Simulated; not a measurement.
# TiSi2: energy over volume and cell shape, part 2 of 4

How does the energy of TiSi2 (Cmcm, No. 63; 6 atoms in the cell) change over two coordinates at once? A grid of runs gives the map.

DFT PBEsol, scalar-relativistic, plane waves, PAW.

## 3. Full relaxation

File input.yaml:

```yaml
crystal:
  lattice:
    - [1.765105025, -6.759281535, 0.0]
    - [1.765105025, 6.759281535, 0.0]
    - [0.0, 0.0, 3.56517397]
  atoms:
    - { symbol: Ti, position: [0.89688192, 0.10311808, 0.75] }
    - { symbol: Ti, position: [0.10311808, 0.89688192, 0.25] }
    - { symbol: Si, position: [0.55825145, 0.44174855, 0.75] }
    - { symbol: Si, position: [0.44174855, 0.55825145, 0.25] }
    - { symbol: Si, position: [0.24968518, 0.75031482, 0.75] }
    - { symbol: Si, position: [0.75031482, 0.24968518, 0.25] }
basis:
  ecutwfc: 520.0
kpoints:
  mp_grid: { grid: [10, 10, 10] }
hamiltonian:
  xc: pbesol
  pseudopotentials: { kind: paw, paw: { folder: soft_1 } }
scf:
  occupations: { method: gaussian, width: 0.1 }
output:
  forces: true
  stress: true
  eigenvalues: true
  write_density: true
  write_potential: true
  elf: true
  volumetric_format: npy
relax:
  adjacent_minimum: "off"
  f_tol: 0.005
  max_steps: 80
  cell: { stress_tol: 0.05 }
```

The run is started by

```bash
$ dft run input.yaml --threads 4 --pin off --max-ram 8192MiB --backend cpu --events-out ev --progress --plain --runs-dir out
```

The log of the run:

```text
Warning: <dir> the record states the generating functional pbe (its physics header spells it `PBE`), which answers neither for hamiltonian.xc's functional nor for the pbesol family's — results may be inconsistent (PPs are generated against a specific XC)
Warning: <dir> the record states the generating functional pbe (its physics header spells it `PBE`), which answers neither for hamiltonian.xc's functional nor for the pbesol family's — results may be inconsistent (PPs are generated against a specific XC)
Warning: RAYON_NUM_THREADS=4 ignored (pool sized by the plan → 4); use --threads N
Engine: dft, aarch64-unknown-linux-gnu
Pseudopotentials: kind: paw
Pseudopotential: Ti, paw, valence charge 12, recommended cutoff 420 eV (normal), <dir>
Pseudopotential: Si, paw, valence charge 4, recommended cutoff 420 eV (normal), <dir>
Functional definition: PBEsol
  exchange = pbesol_x
  correlation = pbesol_c
Crystal: 6 atoms, lattice volume = 85.071 Å³
Basis set: ecut = 520 eV, 2315 PW (Γ), exchange–correlation on 108×108×54 points (8 copies of the dense FFT grid, shifted against one another)
Bands: 26, of which v1, the nominal top of the filled ones, is band 20 counted from 1 (19 counted from 0)
Symmetry: 8 space group operations
Space group: Cmcm (ITA 63), of the structure as read, at distance tolerance 4.4e-5 Å
k-points: 186 of 1000
Non-local potential: Ti, projectors of the file, l = 0: 3, l = 1: 2, l = 2: 3, l = 3: 1
Non-local potential: Si, projectors of the file, l = 0: 2, l = 1: 2, l = 2: 1
PAW form: soft (Blöchl's): semilocal exchange-correlation on the pseudo side does not see the compensation charge
PAW frozen core: Ti, regenerated for the run's functional, and the local potential with it (the file was generated under x = pbe(κ = 0.804, μ = 0.2195149727645171), c = pbe(β = 0.06672455060314922))
PAW frozen core: Si, regenerated for the run's functional, and the local potential with it (the file was generated under x = pbe(κ = 0.804, μ = 0.2195149727645171), c = pbe(β = 0.06672455060314922))
PAW one-centre angular grid: Ti, 590 points (default); XC on 64 Gauss nodes
PAW one-centre angular grid: Si, 110 points (default); XC on 64 Gauss nodes
Initial density: superposition of atomic densities (chi_scale 0.1, normalization cell, long waves kept (reshape's long-wave potential 0.03 eV rms))
Initial wavefunctions: pseudopotential atomic-orbital guess
Functional: x = pbesol(κ = 0.804, μ = 0.12345679012345678), c = pbesol(β = 0.046)
SCF iter   1: F=—  HF=-7438.428606 eV  |F-HF|=—  |Δ(HF+E_count)|=         —  Δρ=3.62e-2  dr2=2.45e0  ethr=3.10e-3  ⟨swp⟩=6.2  Hψ=22980  notcnv=0
preconditioner: auto → Kerker (q_TF=auto, 2.406 Å⁻¹)  [metal: Δε(μ)=0.006 eV  Ē_g=6.369 eV  σ=0.100 eV  W_gap=0.04  n_scr=18 (ndim 8)  ℏωp=19.7 eV  f_vac=0.000  D(μ)=1.61/eV (n_scr^D=8)]
SCF iter   2: F=—  HF=-7438.054923 eV  |F-HF|=—  |Δ(HF+E_count)|=   3.74e-1  Δρ=2.26e-2  dr2=9.79e-1  ethr=3.10e-3  ⟨swp⟩=1.5  Hψ=6491  notcnv=0  defer=76
SCF iter   3: F=—  HF=-7437.804943 eV  |F-HF|=—  |Δ(HF+E_count)|=   2.50e-1  Δρ=2.43e-3  dr2=8.51e-3  ethr=2.45e-3  ⟨swp⟩=2.3  Hψ=7419  notcnv=0  defer=138
SCF iter   4: F=—  HF=-7437.803359 eV  |F-HF|=—  |Δ(HF+E_count)|=   1.58e-3  Δρ=9.49e-4  dr2=1.06e-3  ethr=2.13e-5  ⟨swp⟩=2.3  Hψ=7736  notcnv=0  defer=246
SCF iter   5: F=—  HF=-7437.803165 eV  |F-HF|=—  |Δ(HF+E_count)|=   1.94e-4  Δρ=2.37e-4  dr2=9.14e-5  ethr=2.66e-6  ⟨swp⟩=2.1  Hψ=6008  notcnv=0  defer=246
SCF iter   6: F=—  HF=-7437.803247 eV  |F-HF|=—  |Δ(HF+E_count)|=   8.24e-5  Δρ=4.85e-5  dr2=1.68e-6  ethr=2.29e-7  ⟨swp⟩=2.1  Hψ=6290  notcnv=0  defer=244
SCF iter   7: F=-7437.803247 eV  HF=-7437.803247 eV  |F-HF|=3.26e-8  |Δ(HF+E_count)|=   5.53e-7  Δρ=1.03e-5  dr2=5.00e-8  ethr=2.50e-10  ⟨swp⟩=14.0  Hψ=36087  notcnv=0
SCF 1 converged in 7 iterations: F = -7437.803247 eV  dr2 = 5.00e-8
relax step   1: F+E_penalty+E_count = -7437.80324655 eV  Δ(F+E_penalty+E_count) = +0.000e0 eV  max|allowed force component| = 1.884e-1 eV/Å  Δτ_max = 0.0000 Å  P = -2.209 GPa  Ω = 85.071 Å³  (7 SCF iters, dr2 threshold 1.00e-7 eV, accepted)
Crystal: 6 atoms, lattice volume = 83.224 Å³
Basis set: ecut = 520 eV, 2283 PW (Γ), exchange–correlation on 108×108×54 points (8 copies of the dense FFT grid, shifted against one another)
Initial density: handed on by an earlier stage of this run
Initial wavefunctions: those handed on with the density
iter 1 solved again at ethr=4.56e-5 eV; its pass at ethr=3.10e-3 eV (dr2=1.82e-2 eV) is discarded
SCF iter   1: F=—  HF=-7437.822095 eV  |F-HF|=—  |Δ(HF+E_count)|=         —  Δρ=2.72e-3  dr2=1.91e-2  ethr=4.56e-5  ⟨swp⟩=1.0  Hψ=25670  notcnv=0
preconditioner: auto → Kerker (q_TF=auto, 2.415 Å⁻¹)  [metal: Δε(μ)=0.031 eV  Ē_g=6.532 eV  σ=0.100 eV  W_gap=0.17  n_scr=18 (ndim 8)  ℏωp=19.9 eV  f_vac=0.000  D(μ)=1.54/eV (n_scr^D=4)]
SCF iter   2: F=—  HF=-7437.819984 eV  |F-HF|=—  |Δ(HF+E_count)|=   2.11e-3  Δρ=1.34e-3  dr2=5.92e-3  ethr=4.56e-5  ⟨swp⟩=1.1  Hψ=4864  notcnv=0
SCF iter   3: F=—  HF=-7437.818861 eV  |F-HF|=—  |Δ(HF+E_count)|=   1.12e-3  Δρ=2.88e-4  dr2=3.33e-4  ethr=1.48e-5  ⟨swp⟩=2.2  Hψ=5935  notcnv=0
SCF iter   4: F=—  HF=-7437.818901 eV  |F-HF|=—  |Δ(HF+E_count)|=   3.97e-5  Δρ=9.55e-5  dr2=1.05e-5  ethr=8.32e-7  ⟨swp⟩=2.0  Hψ=6327  notcnv=0
iter 5 did not close the SCF: its close was put off for the readings that it lacked (scf_convergence_deferred on its scf_iter line)
SCF iter   5: F=-7437.818899 eV  HF=-7437.818899 eV  |F-HF|=3.21e-7  |Δ(HF+E_count)|=   1.77e-6  Δρ=2.00e-5  dr2=4.81e-7  ethr=2.63e-8  ⟨swp⟩=2.1  Hψ=6537  notcnv=0
SCF iter   6: F=-7437.818899 eV  HF=-7437.818899 eV  |F-HF|=6.04e-9  |Δ(HF+E_count)|=   6.23e-8  Δρ=3.98e-6  dr2=1.03e-8  ethr=1.20e-9  ⟨swp⟩=6.8  Hψ=31330  notcnv=0
SCF 2 converged in 6 iterations: F = -7437.818899 eV  dr2 = 1.03e-8
relax step   2: F+E_penalty+E_count = -7437.81889917 eV  Δ(F+E_penalty+E_count) = -1.565e-2 eV  max|allowed force component| = 8.360e-2 eV/Å  Δτ_max = 0.0191 Å  P = +0.341 GPa  Ω = 83.224 Å³  energy of the carried Pulay correction = +2.332e-4 eV  (6 SCF iters, dr2 threshold 6.00e-7 eV, accepted)
Crystal: 6 atoms, lattice volume = 83.425 Å³
iter 1 solved again at ethr=1.84e-6 eV; its pass at ethr=3.10e-3 eV (dr2=7.36e-4 eV) is discarded
SCF iter   1: F=—  HF=-7437.820151 eV  |F-HF|=—  |Δ(HF+E_count)|=         —  Δρ=6.05e-4  dr2=7.70e-4  ethr=1.84e-6  ⟨swp⟩=2.0  Hψ=24724  notcnv=0
preconditioner: auto → Kerker (q_TF=auto, 2.414 Å⁻¹)  [metal: Δε(μ)=0.018 eV  Ē_g=6.540 eV  σ=0.100 eV  W_gap=0.10  n_scr=18 (ndim 8)  ℏωp=19.9 eV  f_vac=0.000  D(μ)=1.53/eV (n_scr^D=4)]
SCF iter   2: F=—  HF=-7437.820039 eV  |F-HF|=—  |Δ(HF+E_count)|=   1.12e-4  Δρ=3.37e-4  dr2=2.67e-4  ethr=1.84e-6  ⟨swp⟩=1.0  Hψ=4846  notcnv=0
SCF iter   3: F=—  HF=-7437.820070 eV  |F-HF|=—  |Δ(HF+E_count)|=   3.03e-5  Δρ=6.41e-5  dr2=1.09e-5  ethr=6.68e-7  ⟨swp⟩=2.1  Hψ=6387  notcnv=0
iter 4 did not close the SCF: its close was put off for the readings that it lacked (scf_convergence_deferred on its scf_iter line)
SCF iter   4: F=-7437.820067 eV  HF=-7437.820067 eV  |F-HF|=3.48e-7  |Δ(HF+E_count)|=   2.35e-6  Δρ=2.15e-5  dr2=5.64e-7  ethr=2.71e-8  ⟨swp⟩=2.0  Hψ=6246  notcnv=0
iter 5 did not close the SCF: its close was put off for the readings that it lacked (scf_convergence_deferred on its scf_iter line)
SCF iter   5: F=-7437.820067 eV  HF=-7437.820067 eV  |F-HF|=1.15e-8  |Δ(HF+E_count)|=   1.07e-7  Δρ=5.06e-6  dr2=2.10e-8  ethr=1.41e-9  ⟨swp⟩=2.1  Hψ=6655  notcnv=0
SCF iter   6: F=-7437.820067 eV  HF=-7437.820067 eV  |F-HF|=8.03e-10  |Δ(HF+E_count)|=   6.72e-9  Δρ=8.76e-7  dr2=1.11e-9  ethr=5.24e-11  ⟨swp⟩=5.1  Hψ=25565  notcnv=0
SCF 3 converged in 6 iterations: F = -7437.820067 eV  dr2 = 1.11e-9
relax step   3: F+E_penalty+E_count = -7437.82006706 eV  Δ(F+E_penalty+E_count) = -1.168e-3 eV  max|allowed force component| = 3.401e-2 eV/Å  Δτ_max = 0.0022 Å  P = +0.078 GPa  Ω = 83.425 Å³  energy of the carried Pulay correction = +2.075e-4 eV  (6 SCF iters, dr2 threshold 6.00e-7 eV, accepted)
[... 12 lines left out ...]
relax step   4: F+E_penalty+E_count = -7437.82016145 eV  Δ(F+E_penalty+E_count) = -9.439e-5 eV  max|allowed force component| = 5.695e-3 eV/Å  Δτ_max = 0.0023 Å  P = +0.009 GPa  Ω = 83.448 Å³  energy of the carried Pulay correction = +2.047e-4 eV  (6 SCF iters, accepted)
[... 11 lines left out ...]
relax step   5: F+E_penalty+E_count = -7437.82015984 eV  Δ(F+E_penalty+E_count) = +1.609e-6 eV  max|allowed force component| = 7.642e-3 eV/Å  Δτ_max = 0.0007 Å  P = -0.016 GPa  Ω = 83.455 Å³  energy of the carried Pulay correction = +2.038e-4 eV  (6 SCF iters, rejected (line search))
[... 9 lines left out ...]
relax step   6: F+E_penalty+E_count = -7437.82016483 eV  Δ(F+E_penalty+E_count) = -3.375e-6 eV  max|allowed force component| = 1.542e-3 eV/Å  Δτ_max = 0.0004 Å  P = +0.000 GPa  Ω = 83.449 Å³  energy of the carried Pulay correction = +2.046e-4 eV  (6 SCF iters, accepted)
Initial wavefunctions: pseudopotential atomic-orbital guess (no wavefunctions were taken with the density)
iter 1 solved again at ethr=2.22e-7 eV; its pass at ethr=3.10e-3 eV (dr2=8.89e-5 eV) is discarded
SCF iter   1: F=—  HF=-7437.819934 eV  |F-HF|=—  |Δ(HF+E_count)|=         —  Δρ=1.16e-5  dr2=8.53e-9  ethr=2.22e-7  ⟨swp⟩=3.0  Hψ=36496  notcnv=0
eigensolver tolerance schedule: the retry pair's looser diagonalisation over-reported the residual by 10425.12 of it (diagonalisation noise at 2.97 of the residual, at the tolerance the schedule requests for it); recorded, not acted on — ethr = c·dr2/N_el stays at c = 1.0e-1
SCF iter   2: F=—  HF=-7437.819971 eV  |F-HF|=—  |Δ(HF+E_count)|=   3.78e-5  Δρ=6.07e-6  dr2=2.46e-9  ethr=2.13e-11  ⟨swp⟩=2.4  Hψ=8699  notcnv=0
iter 3 did not close the SCF: its close was put off for the readings that it lacked (scf_convergence_deferred on its scf_iter line)
SCF iter   3: F=-7437.819971 eV  HF=-7437.819971 eV  |F-HF|=1.82e-11  |Δ(HF+E_count)|=   7.95e-9  Δρ=2.56e-7  dr2=3.94e-11  ethr=6.16e-12  ⟨swp⟩=2.6  Hψ=8666  notcnv=0
iter 4 did not close the SCF: its close was put off for the readings that it lacked (scf_convergence_deferred on its scf_iter line)
SCF iter   4: F=-7437.819971 eV  HF=-7437.819971 eV  |F-HF|=1.82e-12  |Δ(HF+E_count)|=  5.46e-12  Δρ=9.85e-8  dr2=5.74e-12  ethr=1.00e-12  ⟨swp⟩=1.0  Hψ=4836  notcnv=0
iter 5 did not close the SCF: its close was put off for the readings that it lacked (scf_convergence_deferred on its scf_iter line)
SCF iter   5: F=-7437.819971 eV  HF=-7437.819971 eV  |F-HF|=1.82e-12  |Δ(HF+E_count)|=  1.82e-12  Δρ=1.82e-8  dr2=4.82e-13  ethr=1.00e-12  ⟨swp⟩=1.0  Hψ=4836  notcnv=0
iter 6 did not close the SCF: its close was put off for the readings that it lacked (scf_convergence_deferred on its scf_iter line)
SCF iter   6: F=-7437.819971 eV  HF=-7437.819971 eV  |F-HF|=2.73e-12  |Δ(HF+E_count)|=  9.09e-13  Δρ=5.10e-9  dr2=1.13e-14  ethr=1.00e-12  ⟨swp⟩=1.0  Hψ=4836  notcnv=0
SCF iter   7: F=-7437.819971 eV  HF=-7437.819971 eV  |F-HF|=0.00e0  |Δ(HF+E_count)|=  2.73e-12  Δρ=1.04e-9  dr2=6.18e-16  ethr=1.00e-12  ⟨swp⟩=2.4  Hψ=13578  notcnv=0
SCF 7 converged in 7 iterations: F = -7437.819971 eV  dr2 = 6.18e-16
relax step   7: F+E_penalty+E_count = -7437.81997146 eV  Δ(F+E_penalty+E_count) = +1.934e-4 eV  max|allowed force component| = 1.542e-3 eV/Å  Δτ_max = 0.0000 Å  P = -0.000 GPa  Ω = 83.449 Å³  stress off target by 9.82e-3 GPa  SCF on the basis re-selected at this cell (its energy is not comparable with the rows above)  (7 SCF iters)
basis re-selected at this cell: Δ(F+E_penalty+E_count) = +1.934e-4 eV, ΔP = -0.000 GPa vs the last step (what re-selecting the basis moved, of the pressure what is left beyond the Pulay correction that the steps carried, after the strain that the cell walked since its last selection, with what the two solves' SCF thresholds leave and, on support functions, any second-order correction that the steps lacked; it is no measure of the basis error at this ecutwfc). This SCF's stress stands 9.82e-3 GPa from its target on what of the cell is left free (relax.cell.stress_tol is 5.00e-2 GPa) and its largest allowed force component is 1.54e-3 eV/Å (relax.f_tol is 5.00e-3 eV/Å): within both
SCF converged after 7 iterations
Free energy (F): -7437.819971 eV
Harris-Foulkes:  -7437.819971 eV  (|F-HF|=0.00e0)
Internal energy: -7437.812280 eV  (E = F + TS)
E sigma→0 (E₀):  -7437.816126 eV
Entropy (-TS):   -0.007691 eV (-1.282 meV/atom)
Fermi energy:    13.122831 eV
--- Per-component energies (eV) ---
  E_band       = -214.455729
  E_kinetic    = 738.392676
  E_local      = -2159.251847  (includes V_loc(G=0)·N_el)
  E_nonlocal   = 215.896676
  E_hartree    = 918.308402
  E_xc         = -462.438759
  E_vxc        = -492.138200  (∫ρ·V_xc dr)
  E_paw        = -4026.001766  (= ΣΔE_a)
  E_vpaw       = -353.971831  (= ΣTr[D̂ρ^β])
  E_aug_tail   = -0.000006  (compensation charges beyond the density's cutoff)
  E_ewald      = -2663.122668
  E_core_change = 0.405012  (= ΣΔE_core)
  E_smearing   = -0.007691  (= −TS)
  E_closure    = -0.000000  (closes the sum)
  Σ components = -7437.819971   (vs F -7437.819971, Δ=0.00e0)
--- Forces (eV/Å), atoms counted from 1 ---
  atom   1  Ti     0.00000000    -0.00058850    -0.00000000
  atom   2  Ti    -0.00000000     0.00058850     0.00000000
  atom   3  Si    -0.00000000    -0.00154167     0.00000000
  atom   4  Si     0.00000000     0.00154167    -0.00000000
  atom   5  Si     0.00000000    -0.00053038    -0.00000000
  atom   6  Si    -0.00000000     0.00053038     0.00000000
  max |Σ_I F_I| component: 0.00e0 eV/Å
--- Stress (GPa, compression-positive) ---
        0.007344      -0.000000       0.000000
       -0.000000      -0.009816       0.000000
        0.000000       0.000000       0.001216
  P = ⅓ Tr σ = -0.0004 GPa (-0.004 kbar)
--- Band table (eV; the first three rows and the last of 186) ---
  k-point 0: bands = ["-43.3621", "-43.3505", "-19.8373", "-19.7986", "-19.7960", "-19.7805", "-19.7666", "-19.7346", "-0.0775", "2.3045", "4.4414", "9.6360", "9.9510", "10.1478", "10.5599", "10.5936", "10.9239", "11.0785", "11.1091", "13.5731", "13.9422", "13.9496", "14.0251", "14.4506", "14.4936", "15.3459"]
  k-point 1: bands = ["-43.3614", "-43.3504", "-19.8359", "-19.8061", "-19.7950", "-19.7803", "-19.7721", "-19.7347", "0.0420", "2.4048", "4.5496", "8.4906", "9.5464", "10.2119", "10.5134", "10.9700", "10.9899", "11.0598", "11.4628", "13.3310", "13.6473", "13.8544", "14.3165", "14.8311", "14.8837", "15.2651"]
  k-point 2: bands = ["-43.3596", "-43.3502", "-19.8350", "-19.8245", "-19.7923", "-19.7834", "-19.7798", "-19.7365", "0.3975", "2.7045", "4.8336", "7.0654", "8.3203", "10.2180", "10.3835", "10.9960", "11.1130", "11.2404", "12.2109", "12.9009", "13.3942", "13.5929", "14.6556", "14.8090", "15.3614", "15.4182"]
  k-point 185: bands = ["-43.3523", "-43.3523", "-19.8677", "-19.8677", "-19.7819", "-19.7819", "-19.7617", "-19.7617", "3.1514", "3.1514", "3.8671", "3.8671", "9.5362", "9.5362", "9.7213", "9.7213", "11.0138", "11.0138", "12.2324", "12.2324", "13.6755", "13.6755", "14.8055", "14.8055", "15.6158", "15.6158"]
--- Relaxed structure (6 steps of the walk, 5 accepted, 1 SCFs on fresh bases) ---
  F+E_penalty+E_count = -7437.81997146 eV   max|allowed force component| = 1.542e-3 eV/Å   (the final SCF, on the basis selected at the relaxed cell)
  cell:  # Å, volume = 83.4488 Å³
    - [1.75835938388043, -6.674104774933492, 0.0]
    - [1.75835938388043, 6.674104774933492, 0.0]
    - [0.0, 0.0, 3.555408471577854]
  atoms:
    - { symbol: Ti, position: [0.8975108622710162, 0.10248913772898383, 0.7500000000000001] }
    - { symbol: Ti, position: [0.10248913772898383, 0.8975108622710162, 0.25000000000000006] }
    - { symbol: Si, position: [0.559980970862555, 0.4400190291374449, 0.7500000000000001] }
    - { symbol: Si, position: [0.4400190291374449, 0.559980970862555, 0.25000000000000006] }
    - { symbol: Si, position: [0.24971987216058622, 0.7502801278394138, 0.7500000000000001] }
    - { symbol: Si, position: [0.7502801278394138, 0.24971987216058622, 0.25000000000000006] }
```

Run time: 2 min. Hardware: 4 threads of Arm Neoverse N1, shared host; peak memory 0.77 GiB.

Relaxation path:

```
step  E - E(step 1) (eV/cell)  largest force component (eV/Å)  pressure (GPa)  volume (Å³)
   1                   0.0000                          0.1884           -2.21        85.07
   2                  -0.0157                          0.0836            0.34        83.22
   3                  -0.0168                          0.0340            0.08        83.43
   4                  -0.0169                          0.0057            0.01        83.45
   5                  -0.0169                          0.0076           -0.02        83.46
   6                  -0.0169                          0.0015            0.00        83.45
   7                  -0.0167                          0.0015            0.00        83.45
```

Step 1 is the start. Step 7 repeats the geometry before it on a plane-wave basis chosen anew for that cell, so its energy need not be comparable with the rows above. Step 5 was tried and not accepted.

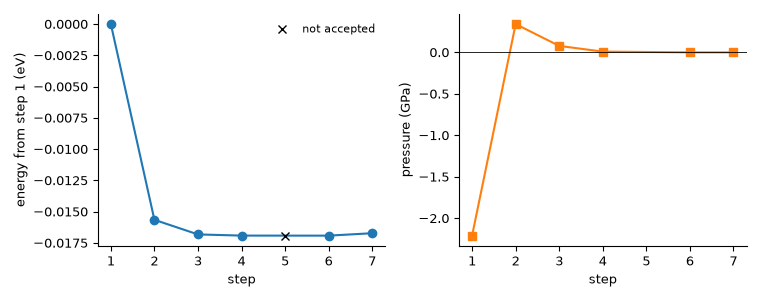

Energy and pressure along the relaxation.

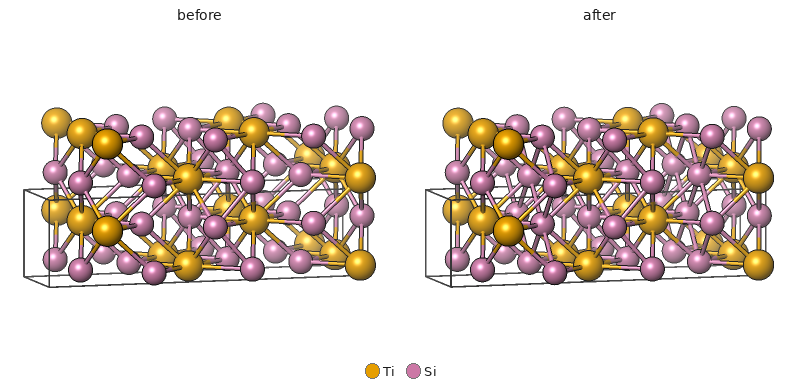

The structure before (left) and after (right) the relaxation, drawn at the same scale.

Lengths and angles in the start's conventional setting:

|  | before | after | change |
| --- | --- | --- | --- |
| a (Å) | 3.530 | 3.517 | -0.4 % |
| b (Å) | 13.519 | 13.348 | -1.3 % |
| c (Å) | 3.565 | 3.555 | -0.3 % |
| volume (Å³/atom) | 14.18 | 13.91 | -1.9 % |
| shortest distance (Å) | 2.379 | 2.393 | +0.6 % |
| space group (0.01 Å) | Cmcm | Cmcm | same |

Forces and stress were held to the start's 8 operations: a distortion of lower symmetry was not tested.

Axes a, b and c in the maps are those of this run's conventional cell (a, b, c = 3.517, 13.348, 3.555 Å).

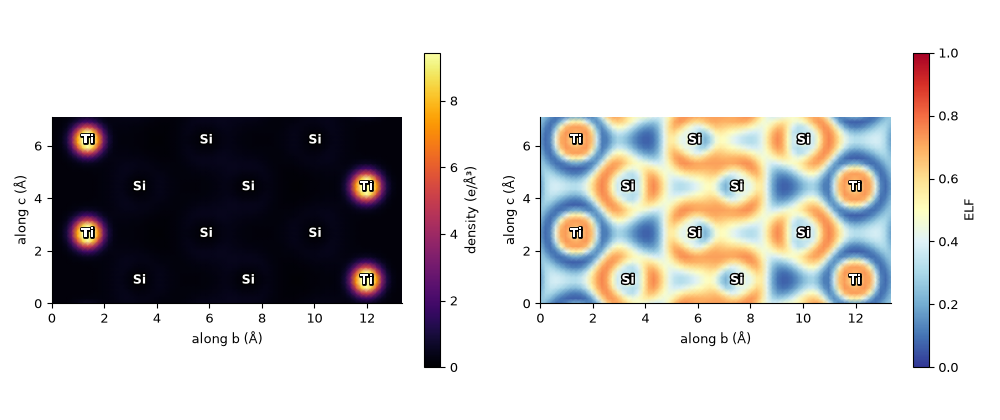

Density (left) and ELF (right) in a lattice plane of the grid's cell (edges 13.35 and 3.56 Å, at 0.000 of the third edge), which holds Ti and Si. Only atoms in the plane are labelled; the density scale stops at 9.44 e/Å³. Both are smooth fields of the valence electrons: close to the nuclei they are not physical.

Outside the cores ELF peaks at 0.78 beside Si, off the lines to its neighbours, 1.0 Å from Si; 0.77 on the Si–Si line, 1.0 Å from Si; 0.75 on the Si–Ti line, 1.0 Å from Si.

[end of part 2 of 4]
